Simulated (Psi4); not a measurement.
**B3LYP/def2-TZVPPD run of HNO (nitroxyl)**

What is the energy change on altering one bond length of HNO (nitroxyl) at B3LYP/def2-TZVPPD? 

Program for the calculation: Psi4 1.11.

1 further run of the same task is left out (set aside as unsound or not needed).

**Measured values to compare with.**

NIST CCCBDB quotes, for the gas: dipole moment 1.67 D.

The results are compared with them further down.

## (1) Starting point

The species is HNO (3 atoms), meant as a singlet with charge 0. As SMILES, `N=O`. The shape is that of a PBE0-D4/def2-TZVP optimisation.

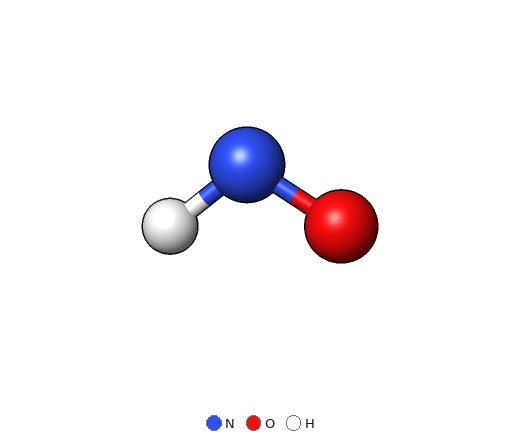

Viewed from a chosen angle; nitrogen blue, oxygen red, hydrogen white.

## (2) Energy and forces at B3LYP/def2-TZVPPD

Input file job.dat:

```
memory 2200 MB

molecule mol {
  0 1
  N
  O 1 r2
  H 1 r3 2 a3

  r2 = 1.189845
  r3 = 1.063359
  a3 = 108.86126
  units angstrom
  symmetry c1
}

set {
  basis def2-TZVPPD
  reference rks
  puream true
  e_convergence 1e-09
  d_convergence 1e-08
  scf_type pk
  dft_radial_points 99
  dft_spherical_points 590
}

e_tot, wfn = gradient("b3lyp", return_wfn=True)
oeprop(wfn, "MULLIKEN_CHARGES", "WIBERG_LOWDIN_INDICES", "DIPOLE", title="B3LYP")
print_variables()
```

Launch:

```bash
$ psi4 job.dat job.out -n 1
```

job.out:

```text
[...]
  Running in c1 symmetry.
[...]
  Nuclear repulsion =   30.697200196618560
[...]
  Multiplicity = 1
[...]
  Nalpha       = 8
  Nbeta        = 8
[...]
    Number of basis functions: 94
[...]
   @RKS iter   1:  -130.46762435052244   -2.79016e-01   4.25674e-03 ADIIS/DIIS
[...]
   @RKS iter  10:  -130.53203147321958   -2.55795e-12   1.75277e-09 DIIS
[...]
    Orbital Energies [Eh]
    ---------------------
    Doubly Occupied:
       1A    -19.220572     2A    -14.452215     3A     -1.198648
       4A     -0.734069     5A     -0.548957     6A     -0.481392
       7A     -0.468815     8A     -0.254616
[...]
  @RKS Final Energy:  -130.53203147321958
   => Energetics <=
    Nuclear Repulsion Energy =             30.6972001966185601
    One-Electron Energy =                -238.5758166884465936
    Two-Electron Energy =                  90.0979996192790793
    DFT Exchange-Correlation Energy =     -12.7514146006706177
    Empirical Dispersion Energy =           0.0000000000000000
    VV10 Nonlocal Energy =                  0.0000000000000000
    Total Energy =                       -130.5320314732195754
[...]
  -Total Gradient:
     Atom            X                  Y                   Z
    ------   -----------------  -----------------  -----------------
       1        0.001003192755    -0.010610291431    -0.000000000060
       2       -0.000686588045     0.011312461444     0.000000000019
       3       -0.000316721539    -0.000703478898     0.000000000041
[...]
 Multipole Moments:
 ------------------------------------------------------------------------------------
     Multipole            Electronic (a.u.)      Nuclear  (a.u.)        Total (a.u.)
 ------------------------------------------------------------------------------------
 L = 1.  Multiply by 2.5417464519 to convert [e a0] to [Debye]
 Dipole X            :          0.3744645           -0.9126142           -0.5381497
 Dipole Y            :         -0.5399247            0.8826396            0.3427149
 Dipole Z            :         -0.0000000            0.0000000           -0.0000000
 Magnitude           :                                                    0.6380114
[...]
  Mulliken Charges: (a.u.)
   Center  Symbol    Alpha    Beta     Spin     Total
       1     N     3.48105  3.48105  0.00000  0.03790
       2     O     4.10241  4.10241  0.00000 -0.20483
       3     H     0.41654  0.41654  0.00000  0.16693
   Total alpha =  8.00000, Total beta =  8.00000, Total charge =  0.00000
  Wiberg Bond Indices using Orthogonal Lowdin Orbitals:
[...]
```

Wall time 24 s (1 thread of Intel Xeon at 2.50GHz (Skylake/Cascade Lake), shared host); peak memory 0.8 GiB.

## (3) The distorted shape at the same level

Input file calc.py:

```python
import psi4

psi4.set_memory('2200 MB')
psi4.set_num_threads(1)
psi4.core.set_output_file('hno.out', False)

m = psi4.geometry("""
0 1
N     -0.227324     0.619652    -0.050496
O      0.811676     0.704062     0.523164
H     -0.471600    -0.709980    -0.339350
symmetry c1
no_reorient
no_com
""")

options = {'basis': 'def2-TZVPPD', 'reference': 'rks', 'puream': True, 'e_convergence': 1e-09, 'd_convergence': 1e-08, 'scf_type': 'pk', 'dft_radial_points': 99, 'dft_spherical_points': 590}
psi4.set_options(options)

E, wfn = psi4.gradient("b3lyp", return_wfn=True)
psi4.oeprop(wfn, "MULLIKEN_CHARGES", "DIPOLE", "MAYER_INDICES", title="B3LYP")
print('gradient / Eh bohr^-1')
print(E.np.round(6))
print(f'energy = {wfn.energy():.10f} Eh')
for k, v in sorted(psi4.core.scalar_variables().items()):
    print(f'{k:45s} {v:18.10f}')
```

Launch:

```bash
$ python calc.py
```

hno.out:

```text
[...]
  Running in c1 symmetry.
[...]
  Nuclear repulsion =   29.605711767497866
[...]
  Multiplicity = 1
[...]
  Nalpha       = 8
  Nbeta        = 8
[...]
    Number of basis functions: 94
[...]
   @RKS iter   1:  -130.43638135983699   -3.51845e-01   4.33276e-03 ADIIS/DIIS
[...]
   @RKS iter  10:  -130.50612843934232   -2.32490e-11   6.72566e-09 DIIS
[...]
    Orbital Energies [Eh]
    ---------------------
    Doubly Occupied:
       1A    -19.243329     2A    -14.487048     3A     -1.210834
       4A     -0.698493     5A     -0.532060     6A     -0.494032
       7A     -0.482444     8A     -0.260516
[...]
  @RKS Final Energy:  -130.50612843934232
   => Energetics <=
    Nuclear Repulsion Energy =             29.6057117674978656
    One-Electron Energy =                -236.3003359552110965
    Two-Electron Energy =                  88.8554606603560728
    DFT Exchange-Correlation Energy =     -12.6669649119851488
    Empirical Dispersion Energy =           0.0000000000000000
    VV10 Nonlocal Energy =                  0.0000000000000000
    Total Energy =                       -130.5061284393423193
[...]
  -Total Gradient:
     Atom            X                  Y                   Z
    ------   -----------------  -----------------  -----------------
       1       -0.023909704833     0.056855303997    -0.006288745421
       2        0.032607199927     0.000334096692     0.017731162600
       3       -0.008698632832    -0.057190353268    -0.011443146476
[...]
 Multipole Moments:
 ------------------------------------------------------------------------------------
     Multipole            Electronic (a.u.)      Nuclear  (a.u.)        Total (a.u.)
 ------------------------------------------------------------------------------------
 L = 1.  Multiply by 2.5417464519 to convert [e a0] to [Debye]
 Dipole X            :         -8.4692089            8.3725072           -0.0967017
 Dipole Y            :        -17.7623553           17.4990151           -0.2633402
 Dipole Z            :         -6.6832767            6.5998496           -0.0834271
 Magnitude           :                                                    0.2926762
[...]
  Mulliken Charges: (a.u.)
   Center  Symbol    Alpha    Beta     Spin     Total
       1     N     3.45607  3.45607  0.00000  0.08786
       2     O     4.08585  4.08585  0.00000 -0.17170
       3     H     0.45808  0.45808  0.00000  0.08384
   Total alpha =  8.00000, Total beta =  8.00000, Total charge = -0.00000
  Mayer Bond Indices:
[...]
```

The script printed:

```text
gradient / Eh bohr^-1
[[-0.02391   0.056855 -0.006289]
 [ 0.032607  0.000334  0.017731]
 [-0.008699 -0.05719  -0.011443]]
energy = -130.5061284393 Eh
CURRENT ENERGY                                   -130.5061284393
CURRENT REFERENCE ENERGY                         -130.5061284393
DD SOLVATION ENERGY                                 0.0000000000
DFT FUNCTIONAL TOTAL ENERGY                      -130.5061284393
DFT TOTAL ENERGY                                 -130.5061284393
DFT VV10 ENERGY                                     0.0000000000
DFT XC ENERGY                                     -12.6669649120
GRID ELECTRONS ALPHA                                8.0000000065
GRID ELECTRONS BETA                                 8.0000000065
GRID ELECTRONS TOTAL                               16.0000000130
NUCLEAR REPULSION ENERGY                           29.6057117675
ONE-ELECTRON ENERGY                              -236.3003359552
PCM POLARIZATION ENERGY                             0.0000000000
PE ENERGY                                           0.0000000000
SCF ITERATION ENERGY                             -130.5061284393
SCF ITERATIONS                                     10.0000000000
SCF TOTAL ENERGY                                 -130.5061284393
TWO-ELECTRON ENERGY                                88.8554606604
XC GRID RADIAL POINTS                              99.0000000000
XC GRID SPHERICAL POINTS                          590.0000000000
XC GRID TOTAL POINTS                           172120.0000000000
```

Wall time 23 s (1 thread of Intel Xeon at 2.50GHz (Skylake/Cascade Lake), shared host); peak memory 0.8 GiB.

## (4) What came out

At B3LYP/def2-TZVPPD:

```
                                                         quantity          value
                                        first shape: total energy  -130.53203 Eh
                                       first shape: dipole moment         1.62 D
                                         first shape: HOMO energy       -6.93 eV
                                         first shape: LUMO energy       -3.19 eV
                                       first shape: HOMO–LUMO gap        3.73 eV
                            first shape: largest force on an atom     0.583 eV/Å
                                    distorted shape: total energy  -130.50613 Eh
                                   distorted shape: dipole moment         0.74 D
                                     distorted shape: HOMO energy       -7.09 eV
                                     distorted shape: LUMO energy       -3.42 eV
                                   distorted shape: HOMO–LUMO gap        3.67 eV
                        distorted shape: largest force on an atom     3.188 eV/Å
energy change with the N1–H3 bond stretched from 1.063 to 1.382 Å       0.705 eV
```

**Reading.** With the N1–H3 bond stretched from 1.063 to 1.382 Å the energy rises by 0.70 eV (68.0 kJ/mol). The first shape isn't relaxed at this level, so the change isn't measured from a minimum. The largest force (first shape) is 0.58 eV/Å: the shape isn't a stationary point for this species at this level. The measured dipole moment is 1.67 D (NIST CCCBDB); the computed value is 0.05 D (2.9 %) too low. Mulliken charges (distorted shape) run from -0.17 on O2 to +0.09 on N1; in a basis this large or diffuse they mean little.
